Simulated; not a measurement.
# How the atoms sit in SnS

SnS, orthorhombic, space group Aem2 (No. 39); a = 10.982 Å, b = 5.667 Å and c = 5.683 Å. The picture shows the structure after relaxing cell and atoms with LDA.

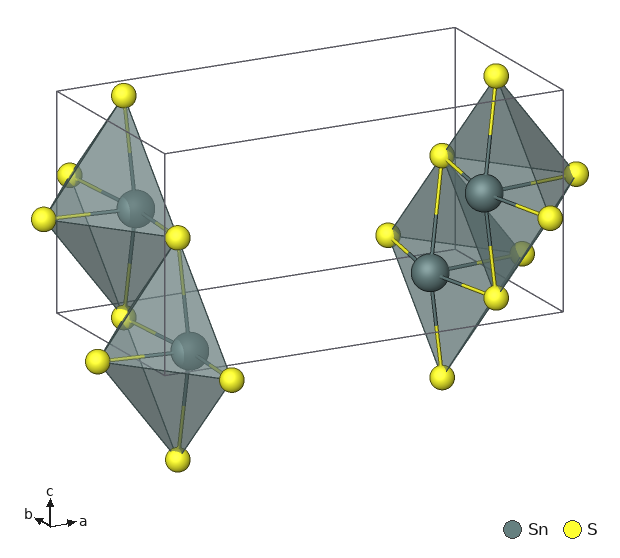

The Sn atoms sit inside the shaded polyhedra. Thin lines mark the conventional cell. Atoms beyond the cell are drawn where they complete the neighbours of those inside.

Each Sn has five S neighbours, one at 2.54 Å and four at 2.75–2.97 Å, at the corners of a distorted square pyramid. The SnS₅ square pyramids share edges and corners with one another. Each S is bound to five Sn. The bonds drawn link the atoms into layers; none run from one layer to the next.

The conventional cell holds 4 formula units in 353.7 Å³, which makes a density of 2.83 g/cm³. The structure is taken as given: this run doesn't tell whether it is the form that the compound takes at room conditions.

The run (cell relaxation, LDA, SnS, 4 atoms, k-mesh 4×8×8, cutoff 420 eV) took 78 s on 4 threads of Arm Neoverse V1, shared host.
